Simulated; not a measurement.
# LiTaO3 (R3c): V_Ta, q = −3

How does the lattice of LiTaO3 (R3c) respond to V_Ta at charge −3, and which states lie at the filling edge? The model is a cell of 80 host atoms with 1 Ta taken out.

Main program and level: unnamed code; plane-wave PAW DFT, PBEsol; relaxation and single points of a defect supercell at fixed charge in a uniform background.

## Step 1: Starting point

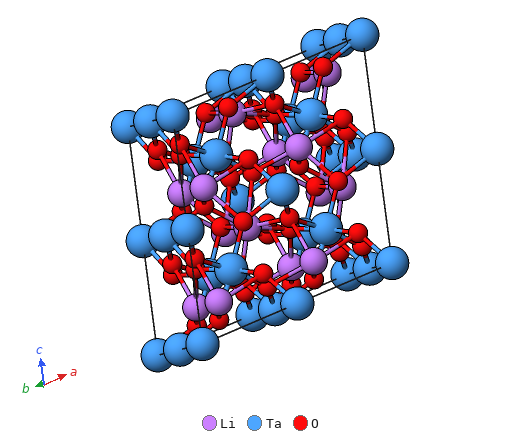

Start, viewed slightly off an axis; lithium purple, tantalum blue, oxygen red. Bonds to atoms that aren't drawn are left out. Some periodic images of atoms are drawn too.

The cell holds 79 atoms: 16 Li, 15 Ta and 48 O. Cell: a = 10.934 Å, b = 10.934 Å, c = 10.934 Å, α = 56.1°, β = 56.1°, γ = 56.1°. It derives from LiTaO3 (space group R3c). Nearest the centre at fractional (0.500, 0.500, 0.500): O55 at 1.92 Å, O67 at 1.92 Å, O36 at 1.92 Å, O29 at 2.06 Å, O48 at 2.06 Å, O14 at 2.06 Å, Li2 at 2.99 Å, Li30 at 3.05 Å. The cell carries charge −3.

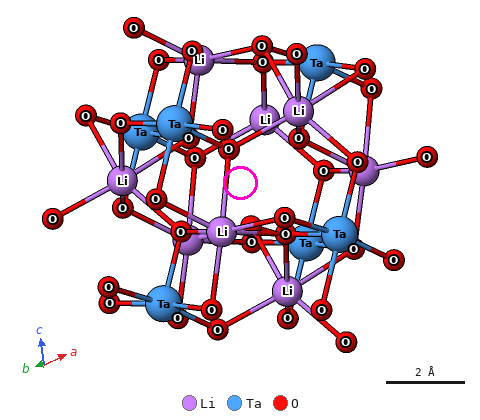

The atoms within 5 Å of the centre. A ring marks the centre wherever it is empty.

As a file:

```xyz
79
Lattice="5.1392 2.9671 9.1830 -5.1392 2.9671 9.1830 0.0000 -5.9342 9.1830" Properties=species:S:1:pos:R:3 pbc="T T T"
Li    0.0000    0.0000    3.8900
Li    0.0000    0.0000   10.7772
Ta    0.0000    0.0000    6.8761
O     0.6359    1.5305    7.8359
O    -0.9262    1.2690    5.5401
O     1.5621    0.1676    5.5401
O    -0.6359   -1.4367    5.5401
O    -1.6434   -0.2145    7.8359
O     1.0075   -1.3160    7.8359
Li    0.0000   -2.9671    8.4815
Li    0.0000   -2.9671   15.3687
Ta    0.0000   -2.9671   18.3549
Ta    0.0000   -2.9671   11.4676
O     0.6359   -1.4367   12.4274
O    -0.9262   -1.6981   10.1316
O     1.5621   -2.7995   10.1316
O    -0.6359   -4.4038   10.1316
O    -1.6434   -3.1816   12.4274
O     1.0075   -4.2831   12.4274
Li   -2.5696    1.4836    8.4815
Li   -2.5696    1.4836   15.3687
Ta   -2.5696    1.4836   18.3549
Ta   -2.5696    1.4836   11.4676
O    -1.9337    3.0140   12.4274
O    -3.4958    2.7526   10.1316
O    -1.0075    1.6512   10.1316
O    -3.2055    0.0469   10.1316
O    -4.2130    1.2690   12.4274
O    -1.5621    0.1676   12.4274
Li   -2.5696   -1.4836   13.0730
Li   -2.5696   -1.4836   19.9602
Ta   -2.5696   -1.4836   22.9464
Ta   -2.5696   -1.4836   16.0591
O    -1.9337    0.0469   17.0189
O    -3.4958   -0.2145   14.7231
O    -1.0075   -1.3160   14.7231
O    -3.2055   -2.9202   14.7231
O    -4.2130   -1.6981   17.0189
O    -1.5621   -2.7995   17.0189
Li    2.5696    1.4836    8.4815
Li    2.5696    1.4836   15.3687
Ta    2.5696    1.4836   18.3549
Ta    2.5696    1.4836   11.4676
O     3.2055    3.0140   12.4274
O     1.6434    2.7526   10.1316
O     4.1317    1.6512   10.1316
O     1.9337    0.0469   10.1316
O     0.9262    1.2690   12.4274
O     3.5771    0.1676   12.4274
Li    2.5696   -1.4836   13.0730
Li    2.5696   -1.4836   19.9602
Ta    2.5696   -1.4836   22.9464
Ta    2.5696   -1.4836   16.0591
O     3.2055    0.0469   17.0189
O     1.6434   -0.2145   14.7231
O     4.1317   -1.3160   14.7231
O     1.9337   -2.9202   14.7231
O     0.9262   -1.6981   17.0189
O     3.5771   -2.7995   17.0189
Li    0.0000    2.9671   13.0730
Li    0.0000    2.9671   19.9602
Ta    0.0000    2.9671   22.9464
Ta    0.0000    2.9671   16.0591
O     0.6359    4.4976   17.0189
O    -0.9262    4.2362   14.7231
O     1.5621    3.1347   14.7231
O    -0.6359    1.5305   14.7231
O    -1.6434    2.7526   17.0189
O     1.0075    1.6512   17.0189
Li    0.0000    0.0000   17.6645
Li    0.0000    0.0000   24.5517
Ta    0.0000    0.0000   27.5379
Ta    0.0000    0.0000   20.6506
O     0.6359    1.5305   21.6104
O    -0.9262    1.2690   19.3146
O     1.5621    0.1676   19.3146
O    -0.6359   -1.4367   19.3146
O    -1.6434   -0.2145   21.6104
O     1.0075   -1.3160   21.6104
```

The host's dielectric constants go in as inputs: (5.06, 5.06, 5.17) for the electrons alone, (42.66, 42.66, 37.55) with the ions, from a response run on this crystal (DFPT, PBEsol) at that run's own cell.

The cell's shortest repeat is 10.3 Å.

The run is spin-polarised, with the moment locked to 2 μB.

## Step 2: Geometry, PBEsol

Random displacements of about 0.05 Å break the site symmetry at the start, so that the relaxation can reach a distorted minimum if there is one. Forces are taken at one point at (¼, ¼, ¼). The cell holds 3 electrons more than the neutral one, with a uniform background that keeps it neutral on the whole. The moment is locked at 2 μB to get this spin state; other moments, where tried, are runs of their own.

File qm3_M2.relax/input.yaml:

```yaml
crystal:
  lattice:
    - [2.56960308, 1.48356101, 4.59149847]
    - [-2.56960308, 1.48356101, 4.59149847]
    - [0.0, -2.96712207, 4.59149845]
  atoms:
    - { symbol: Li, position: [0.28240328, 0.28240328, 0.28240328] }
    - { symbol: Li, position: [0.78240328, 0.78240328, 0.78240328] }
    - { symbol: Ta, position: [0.99919127, 0.99919127, 0.99919127] }
    - { symbol: Ta, position: [0.49919127, 0.49919127, 0.49919127] }
    - { symbol: O, position: [0.86454189, 0.61706691, 0.22499564] }
    - { symbol: O, position: [0.36454189, 0.72499564, 0.11706691] }
    - { symbol: O, position: [0.72499564, 0.11706691, 0.36454189] }
    - { symbol: O, position: [0.11706691, 0.36454189, 0.72499564] }
    - { symbol: O, position: [0.22499564, 0.86454189, 0.61706691] }
    - { symbol: O, position: [0.61706691, 0.22499564, 0.86454189] }
  supercell: [2, 2, 2]
  defects: [{ vacancy: 2 }]
total_charge: -3
basis:
  ecutwfc: 420
  xc_grid: 2
hamiltonian:
  xc: pbesol
kpoints:
  mp_grid: { grid: [1, 1, 1], shift: [0.25, 0.25, 0.25] }
magnetization:
  spin_polarized: true
  initial_magnetization: 2
  spin_locking: { lock_magnetization: hard }
scf:
  occupations: { method: fixed }
  max_iter: 80
output:
  forces: true
  charged_corrections:
    epsilon: [5.06, 5.06, 5.17]
    static_epsilon: [42.66, 42.66, 37.55]
relax:
  f_tol: 0.02
  max_steps: 80
  random_displacement: { amplitude: 0.05, seed: 4960 }
checkpoint:
  write: "../qm3_M2.relax.run"
  compress: false
  write_wavefunctions: true
  write_every: 100000
```

Launch:

```console
dft run input.yaml --threads 4 --pin off --max-ram 14131MiB --backend cpu --events-out ev --progress --plain --runs-dir out
```

Numbers of over 12 decimals in the logs are rounded to 6 here.

The log of the run:

```text
[... repeated set-up lines and file paths are left out, and long positions are rounded to six places ...]
Engine: dft, aarch64-unknown-linux-gnu
Pseudopotentials: kind: paw
Pseudopotential: Li, paw, valence charge 3, recommended cutoff 420 eV (normal), Li.paw
Pseudopotential: Ta, paw, valence charge 13, recommended cutoff 420 eV (normal), Ta.paw
Pseudopotential: O, paw, valence charge 6, recommended cutoff 420 eV (normal), O.paw
Functional definition: PBEsol
  exchange = pbesol_x
  correlation = pbesol_c
Crystal: 79 atoms, lattice volume = 840.170 Å³
Basis set: ecut = 420 eV, 16399 PW (Γ), exchange–correlation on 150×150×150 points (8 copies of the dense FFT grid, shifted against one another)
Bands: 347, of which v1, the nominal top of the filled ones, is band 267 counted from 1 (266 counted from 0)
Symmetry: 1 space group operations
k-points: 1
Non-local potential: Li, projectors of the file, l = 0: 3, l = 1: 2, l = 2: 1
Non-local potential: Ta, projectors of the file, l = 0: 3, l = 1: 2, l = 2: 2, l = 3: 1
Non-local potential: O, projectors of the file, l = 0: 2, l = 1: 2, l = 2: 1
PAW form: soft (Blöchl's): semilocal exchange-correlation on the pseudo side does not see the compensation charge
PAW frozen core: Ta, regenerated for the run's functional, and the local potential with it (the file was generated under x = pbe(κ = 0.804, μ = 0.219515), c = pbe(β = 0.066725))
PAW frozen core: O, regenerated for the run's functional, and the local potential with it (the file was generated under x = pbe(κ = 0.804, μ = 0.219515), c = pbe(β = 0.066725))
PAW one-centre angular grid: Li, 110 points (default); XC on 64 Gauss nodes
PAW one-centre angular grid: Ta, 590 points (default); XC on 64 Gauss nodes
PAW one-centre angular grid: O, 110 points (default); XC on 64 Gauss nodes
Initial density: superposition of atomic densities (chi_scale 0.1, normalization cell, long waves kept (reshape's long-wave potential 0.45 eV rms))
Starting moments: Σ|m| = 2 μB on 79 of 79 sites
Initial wavefunctions: pseudopotential atomic-orbital guess
Functional: x = pbesol(κ = 0.804, μ = 0.123457), c = pbesol(β = 0.046)
SCF iter   1: F=—  HF=-177323.260046 eV  |F-HF|=—  |Δ(HF+E_count)|=         —  Δρ=3.94e-2 (↑2.89e-2 ↓3.94e-2)  dr2=3.37e1  dr2_m=9.39e-1  M=2.000 μB ∫|m|=2.107 μB  β_m=0.30  ethr=3.10e-3  ⟨swp⟩=4.0  Hψ=2154  notcnv=0  defer=152
preconditioner: auto → Resta (q_TF=auto, 2.530 Å⁻¹)  ε∞=4.9  [insulator: Δε(μ)=0.200 eV  Ē_g=12.616 eV  n_scr=222 (ndim 8)  ℏωp=25.0 eV  f_vac=0.000  ε∞_Penn≈4.9]
spin=Collinear: Resta preconditioning applied to the charge; magnetization (m = ρ↑ − ρ↓) channel mixes plain (no charge-response kernel on spin).
SCF iter   2: F=—  HF=-177319.748709 eV  |F-HF|=—  |Δ(HF+E_count)|=    3.51e0  Δρ=2.47e-2 (↑2.11e-2 ↓2.47e-2)  dr2=1.00e1  dr2_m=6.88e-1  M=2.000 μB ∫|m|=2.104 μB  β_m=0.43  ethr=3.10e-3  ⟨swp⟩=2.5  Hψ=1018  notcnv=0  defer=155
SCF iter   3: F=—  HF=-177319.573663 eV  |F-HF|=—  |Δ(HF+E_count)|=   1.75e-1  Δρ=2.65e-2 (↑1.21e-2 ↓2.65e-2)  dr2=1.15e1  dr2_m=8.99e-1  M=2.000 μB ∫|m|=2.200 μB  β_m=0.44  ethr=1.87e-3  ⟨swp⟩=2.5  Hψ=1013  notcnv=0  defer=155
SCF iter   4: F=—  HF=-177319.737147 eV  |F-HF|=—  |Δ(HF+E_count)|=   1.63e-1  Δρ=2.39e-2 (↑8.22e-3 ↓2.39e-2)  dr2=1.03e1  dr2_m=6.82e-1  M=2.000 μB ∫|m|=2.233 μB  β_m=0.37  ethr=1.87e-3  ⟨swp⟩=2.5  Hψ=844  notcnv=0  defer=153
SCF iter   5: F=—  HF=-177319.011381 eV  |F-HF|=—  |Δ(HF+E_count)|=   7.26e-1  Δρ=1.68e-2 (↑4.15e-3 ↓1.68e-2)  dr2=4.69e0  dr2_m=4.08e-1  M=2.000 μB ∫|m|=2.220 μB  β_m=0.31  ethr=1.87e-3  ⟨swp⟩=2.0  Hψ=1023  notcnv=0  defer=151
SCF iter   6: F=—  HF=-177318.887422 eV  |F-HF|=—  |Δ(HF+E_count)|=   1.24e-1  Δρ=8.46e-3 (↑2.09e-3 ↓8.46e-3)  dr2=7.99e-1  dr2_m=1.25e-1  M=2.000 μB ∫|m|=2.208 μB  β_m=0.29  ethr=8.79e-4  ⟨swp⟩=2.0  Hψ=841  notcnv=0  defer=149
SCF iter   7: F=—  HF=-177318.869940 eV  |F-HF|=—  |Δ(HF+E_count)|=   1.75e-2  Δρ=6.25e-3 (↑1.61e-3 ↓6.25e-3)  dr2=3.03e-1  dr2_m=7.32e-2  M=2.000 μB ∫|m|=2.213 μB  β_m=0.65  ethr=1.50e-4  ⟨swp⟩=2.0  Hψ=719  notcnv=0  defer=150
SCF iter   8: F=—  HF=-177318.905686 eV  |F-HF|=—  |Δ(HF+E_count)|=   3.57e-2  Δρ=2.67e-3 (↑1.26e-3 ↓2.67e-3)  dr2=1.28e-1  dr2_m=1.06e-2  M=2.000 μB ∫|m|=2.226 μB  β_m=0.59  ethr=5.67e-5  ⟨swp⟩=2.0  Hψ=850  notcnv=0  defer=156
SCF iter   9: F=—  HF=-177318.900120 eV  |F-HF|=—  |Δ(HF+E_count)|=   5.57e-3  Δρ=1.63e-3 (↑4.64e-4 ↓1.63e-3)  dr2=3.95e-2  dr2_m=4.76e-3  M=2.000 μB ∫|m|=2.227 μB  β_m=0.54  ethr=2.40e-5  ⟨swp⟩=2.0  Hψ=848  notcnv=0  defer=156
SCF iter  10: F=—  HF=-177318.898749 eV  |F-HF|=—  |Δ(HF+E_count)|=   1.37e-3  Δρ=8.27e-4 (↑2.42e-4 ↓8.27e-4)  dr2=9.18e-3  dr2_m=1.37e-3  M=2.000 μB ∫|m|=2.230 μB  β_m=0.74  ethr=7.40e-6  ⟨swp⟩=2.0  Hψ=924  notcnv=0  defer=151
SCF iter  11: F=—  HF=-177318.899572 eV  |F-HF|=—  |Δ(HF+E_count)|=   8.24e-4  Δρ=4.77e-4 (↑2.47e-4 ↓4.77e-4)  dr2=3.88e-3  dr2_m=2.82e-4  M=2.000 μB ∫|m|=2.230 μB  β_m=0.64  ethr=1.72e-6  ⟨swp⟩=2.0  Hψ=924  notcnv=0  defer=148
SCF iter  12: F=—  HF=-177318.899268 eV  |F-HF|=—  |Δ(HF+E_count)|=   3.05e-4  Δρ=2.18e-4 (↑8.22e-5 ↓2.18e-4)  dr2=5.46e-4  dr2_m=8.95e-5  M=2.000 μB ∫|m|=2.230 μB  β_m=0.72  ethr=7.26e-7  ⟨swp⟩=2.0  Hψ=846  notcnv=0  defer=149
SCF iter  13: F=—  HF=-177318.899319 eV  |F-HF|=—  |Δ(HF+E_count)|=   5.14e-5  Δρ=1.11e-4 (↑7.26e-5 ↓1.11e-4)  dr2=2.67e-4  dr2_m=1.42e-5  M=2.000 μB ∫|m|=2.230 μB  β_m=0.62  ethr=1.02e-7  ⟨swp⟩=2.0  Hψ=933  notcnv=0  defer=149
SCF iter  14: F=—  HF=-177318.899301 eV  |F-HF|=—  |Δ(HF+E_count)|=   1.76e-5  Δρ=1.12e-4 (↑2.62e-5 ↓1.12e-4)  dr2=1.37e-4  dr2_m=2.12e-5  M=2.000 μB ∫|m|=2.230 μB  β_m=0.60  ethr=4.99e-8  ⟨swp⟩=2.0  Hψ=846  notcnv=0  defer=149
SCF iter  15: F=—  HF=-177318.899297 eV  |F-HF|=—  |Δ(HF+E_count)|=   4.80e-6  Δρ=4.35e-5 (↑1.46e-5 ↓4.35e-5)  dr2=2.91e-5  dr2_m=3.19e-6  M=2.000 μB ∫|m|=2.230 μB  β_m=0.57  ethr=2.56e-8  ⟨swp⟩=2.0  Hψ=845  notcnv=0  defer=149
SCF iter  16: F=—  HF=-177318.899296 eV  |F-HF|=—  |Δ(HF+E_count)|=   1.10e-6  Δρ=2.01e-5 (↑5.52e-6 ↓2.01e-5)  dr2=3.74e-6  dr2_m=8.11e-7  M=2.000 μB ∫|m|=2.230 μB  β_m=0.61  ethr=1.87e-9  ⟨swp⟩=2.0  Hψ=1704  notcnv=0
SCF iter  17: F=—  HF=-177318.899296 eV  |F-HF|=—  |Δ(HF+E_count)|=   2.20e-7  Δρ=1.67e-5 (↑3.88e-6 ↓1.67e-5)  dr2=3.46e-6  dr2_m=5.04e-7  M=2.000 μB ∫|m|=2.230 μB  β_m=0.59  ethr=7.00e-10  ⟨swp⟩=3.0  Hψ=1378  notcnv=0
SCF iter  18: F=-177318.899295 eV  HF=-177318.899296 eV  |F-HF|=8.14e-7  |Δ(HF+E_count)|=   8.10e-8  Δρ=9.40e-6 (↑2.14e-6 ↓9.40e-6)  dr2=1.06e-6  dr2_m=1.67e-7  M=2.000 μB ∫|m|=2.230 μB  ethr=6.47e-10  ⟨swp⟩=3.0  Hψ=1382  notcnv=0
[...]
relax step  12: F+E_penalty+E_count = -177323.06918661 eV  Δ(F+E_penalty+E_count) = -1.738e-2 eV  max|allowed force component| = 1.489e-1 eV/Å  Δτ_max = 0.0306 Å  (12 SCF iters, accepted)
relax step  13: F+E_penalty+E_count = -177323.07325287 eV  Δ(F+E_penalty+E_count) = -4.066e-3 eV  max|allowed force component| = 1.851e-1 eV/Å  Δτ_max = 0.0487 Å  (8 SCF iters, dr2 threshold 6.52e-6 eV, accepted)
relax step  14: F+E_penalty+E_count = -177323.07760486 eV  Δ(F+E_penalty+E_count) = -4.352e-3 eV  max|allowed force component| = 5.318e-2 eV/Å  Δτ_max = 0.0068 Å  (5 SCF iters, dr2 threshold 1.01e-5 eV, accepted)
relax step  15: F+E_penalty+E_count = -177323.07847614 eV  Δ(F+E_penalty+E_count) = -8.713e-4 eV  max|allowed force component| = 3.524e-2 eV/Å  Δτ_max = 0.0042 Å  (8 SCF iters, accepted)
SCF iter   1: F=—  HF=-177323.078586 eV  |F-HF|=—  |Δ(HF+E_count)|=         —  Δρ=4.27e-4 (↑1.59e-4 ↓4.27e-4)  dr2=6.38e-4  dr2_m=3.97e-4  M=2.000 μB ∫|m|=2.235 μB  β_m=0.30  ethr=1.31e-6  ⟨swp⟩=4.0  Hψ=1211  notcnv=0  defer=156
SCF iter   2: F=—  HF=-177323.078682 eV  |F-HF|=—  |Δ(HF+E_count)|=   9.62e-5  Δρ=2.92e-4 (↑1.12e-4 ↓2.92e-4)  dr2=2.23e-4  dr2_m=2.01e-4  M=2.000 μB ∫|m|=2.235 μB  β_m=0.56  ethr=1.19e-7  ⟨swp⟩=2.0  Hψ=719  notcnv=0  defer=150
SCF iter   3: F=—  HF=-177323.078855 eV  |F-HF|=—  |Δ(HF+E_count)|=   1.73e-4  Δρ=8.03e-5 (↑3.52e-5 ↓8.03e-5)  dr2=6.61e-5  dr2_m=1.21e-5  M=2.000 μB ∫|m|=2.235 μB  β_m=0.53  ethr=4.18e-8  ⟨swp⟩=2.0  Hψ=1012  notcnv=0  defer=150
SCF iter   4: F=—  HF=-177323.078949 eV  |F-HF|=—  |Δ(HF+E_count)|=   9.41e-5  Δρ=1.72e-5 (↑1.26e-5 ↓1.72e-5)  dr2=4.24e-6  dr2_m=5.53e-7  M=2.000 μB ∫|m|=2.235 μB  β_m=0.62  ethr=1.24e-8  ⟨swp⟩=2.0  Hψ=883  notcnv=0  defer=150
SCF iter   5: F=—  HF=-177323.078949 eV  |F-HF|=—  |Δ(HF+E_count)|=   1.46e-7  Δρ=8.92e-6 (↑5.91e-6 ↓8.92e-6)  dr2=1.55e-6  dr2_m=1.08e-7  M=2.000 μB ∫|m|=2.235 μB  β_m=0.63  ethr=7.93e-10  ⟨swp⟩=2.0  Hψ=887  notcnv=0  defer=150
SCF iter   6: F=—  HF=-177323.078949 eV  |F-HF|=—  |Δ(HF+E_count)|=   9.33e-8  Δρ=2.23e-6 (↑1.85e-6 ↓2.23e-6)  dr2=1.18e-7  dr2_m=7.66e-9  M=2.000 μB ∫|m|=2.235 μB  β_m=0.76  ethr=2.90e-10  ⟨swp⟩=2.0  Hψ=883  notcnv=0  defer=150
SCF iter   7: F=—  HF=-177323.078949 eV  |F-HF|=—  |Δ(HF+E_count)|=   3.62e-8  Δρ=2.15e-6 (↑1.38e-6 ↓2.15e-6)  dr2=1.05e-7  dr2_m=3.33e-9  M=2.000 μB ∫|m|=2.235 μB  β_m=0.66  ethr=1.87e-11  ⟨swp⟩=3.0  Hψ=1714  notcnv=0
SCF iter   8: F=-177323.078949 eV  HF=-177323.078949 eV  |F-HF|=3.14e-9  |Δ(HF+E_count)|=   8.18e-9  Δρ=6.45e-7 (↑4.04e-7 ↓6.45e-7)  dr2=8.05e-9  dr2_m=4.75e-10  M=2.000 μB ∫|m|=2.235 μB  ethr=1.87e-11  ⟨swp⟩=3.0  Hψ=1544  notcnv=0
SCF 16 converged in 8 iterations: F = -177323.078949 eV  dr2 = 8.05e-9
relax step  16: F+E_penalty+E_count = -177323.07894906 eV  Δ(F+E_penalty+E_count) = -4.729e-4 eV  max|allowed force component| = 1.893e-2 eV/Å  Δτ_max = 0.0064 Å  (8 SCF iters, accepted)
NSCF: frozen V_eff on 1 k-points
the band table was solved once a step of the walk had ended and its energy, with any forces and stress, was formed, with the checks that follow a solve (3037 applications of the Hamiltonian). They found nothing against the state; [...]
SCF converged after 8 iterations
Stability checked in part: among states of this total moment the steps that led to this state did not find it unstable. No probe was made; neither looks for a lower state of another moment (fixed_total_moment; see scf.lower_state_search)
Magnetization: 2.0000 μB (268.0000 up, 266.0000 down)
Absolute magnetization: 2.2372 μB (∫|ρ↑−ρ↓|, with the PAW one-centre terms)
Spin contamination: 0.0095 ħ² per cell (⟨S²⟩ above its minimum at these occupations)
Per-site moments (μB) at R_I (Å): [(-8.60396626936064e-6, 0.812819), (1.8802420828603817e-5, 0.782803), (-9.090941943929347e-5, 0.787395), [... 76 left out ...]
Free energy (F): -177323.078949 eV
Harris-Foulkes:  -177323.078949 eV  (|F-HF|=3.14e-9)
Internal energy: -177323.078949 eV  (E = F + TS)
E sigma→0 (E₀):  -177323.078949 eV
Fermi energy:    7.367864 (↑ 7.344261, ↓ 7.367864) eV
--- Per-component energies (eV) ---
  E_band       = -4708.118165
  E_kinetic    = 14264.759252
  E_local      = -32469.461558  (includes V_loc(G=0)·N_el)
  E_nonlocal   = 2060.849063
  E_hartree    = 11437.948337
  E_xc         = -6944.391449
  E_vxc        = -7793.704680  (∫ρ·V_xc dr)
  E_paw        = -131730.773140  (= ΣΔE_a)
  E_vpaw       = -3646.579115  (= ΣTr[D̂ρ^β])
  E_aug_tail   = 0.120700  (compensation charges beyond the density's cutoff)
  E_ewald      = -33947.028670
  E_core_change = 4.898517  (= ΣΔE_core)
  E_smearing   = -0.000000  (= −TS)
  E_closure    = -0.000000  (closes the sum)
  E_deformation_potential = -52.730212  (in the stress; not in F)
  Σ components = -177323.078949   (vs F -177323.078949, Δ=0.00e0)
--- Forces (eV/Å), atoms counted from 1 ---
  atom   1  Li     0.00076956    -0.00018021    -0.00040581
  atom   2  Li    -0.00014565    -0.00022244     0.00136154
  [... 11 atoms left out ...]
  atom  14  O      0.00189519     0.00662531     0.00345376
  [... 14 atoms left out ...]
  atom  29  O      0.00197116    -0.00484566     0.00367937
  atom  30  Li    -0.00024856     0.00051614    -0.00023837
  [... 5 atoms left out ...]
  atom  36  O     -0.00354028    -0.00129108     0.00299902
  [... 11 atoms left out ...]
  atom  48  O     -0.00573939     0.00080212     0.00297423
  [... 1 atom left out ...]
  atom  50  Li     0.00066141    -0.00155733    -0.00277944
  [... 4 atoms left out ...]
  atom  55  O      0.00523158    -0.00414144     0.00282940
  [... 4 atoms left out ...]
  atom  60  Li     0.00173000    -0.00051850    -0.00105806
  [... 6 atoms left out ...]
  atom  67  O      0.00304146     0.00751546     0.00853739
  [... 12 atoms left out ...]
  max |Σ_I F_I| component: 1.41e-5 eV/Å
--- Charged-cell corrections in eV (Makov–Payne, q = -3.000 e, ε = [42.660, 42.660, 37.550]) ---
  F (periodic)     = -177323.078949  (uncorrected; the corrections below are reported, never added to it)
  E_corr1          = +0.483239  (monopole, q²α_M/2ε̄L, of the cell on which ε is isotropic)
  F Makov-Payne    = -177322.595710  (F + E_corr1; no measured alignment; for a localised charge, not one spread in a band: unchecked)
  no potential alignment in this run, which stands beside a crystal: run the host's input off dft write-host-input, and read the two finished runs by dft place-levels (neither reads a slab, a wire or a sheet, whose cell leaves a vacuum)
--- Band table (eV) ---
  k-point 0 ↑: bands = ["-59.9345", "-59.8860", "-59.8481", "-59.8361", [... 339 left out ...] "17.5739", "17.6046", "17.6570", "17.6946"]
  k-point 0 ↓: bands = ["-59.9346", "-59.8868", "-59.8481", "-59.8371", [... 339 left out ...] "17.5848", "17.6296", "17.6687", "17.7044"]
--- Relaxed structure (16 steps of the walk, 14 accepted, 0 SCFs on fresh bases) ---
  F+E_penalty+E_count = -177323.07894906 eV   max|allowed force component| = 1.893e-2 eV/Å
  atoms:
    - { symbol: Li, position: [0.144151, 0.139478, 0.137135] }
    - { symbol: Li, position: [0.414832, 0.415117, 0.419368] }
    [... 11 atoms left out ...]
    - { symbol: O, position: [0.431137, 0.288634, 0.622088] }
    [... 14 atoms left out ...]
    - { symbol: O, position: [0.289065, 0.621301, 0.432058] }
    - { symbol: Li, position: [0.167451, 0.621656, 0.636310] }
    [... 5 atoms left out ...]
    - { symbol: O, position: [0.318109, 0.560482, 0.718451] }
    [... 11 atoms left out ...]
    - { symbol: O, position: [0.619971, 0.430837, 0.290809] }
    [... 1 atom left out ...]
    - { symbol: Li, position: [0.634755, 0.170099, 0.622657] }
    [... 4 atoms left out ...]
    - { symbol: O, position: [0.721740, 0.319826, 0.555510] }
    [... 4 atoms left out ...]
    - { symbol: Li, position: [0.604562, 0.636803, 0.195041] }
    [... 6 atoms left out ...]
    - { symbol: O, position: [0.560925, 0.700969, 0.348875] }
    [... 12 atoms left out ...]
```

The job ended after 7.1 min (4 threads of Arm Neoverse V2, shared host; peak memory 3.3 GiB).

(Part 1 of 2 ends here.)

[Logs are printed without paths, hosts, clocks, repeated set-up lines and the standing remarks that a program may print on its own settings, such as how far it seeks lower states.]

[Hosts, paths, dates, database ids (printed as entryN), source tags and the programs' standing remarks are cut or masked in the printed files.]

[A defect's name tells the site on which it was built; relaxed atoms can leave that site.]

[For some hosts the program warned that the k-mesh of the response run may be too coarse for force constants and the static dielectric constant; such warnings are not shown here.]
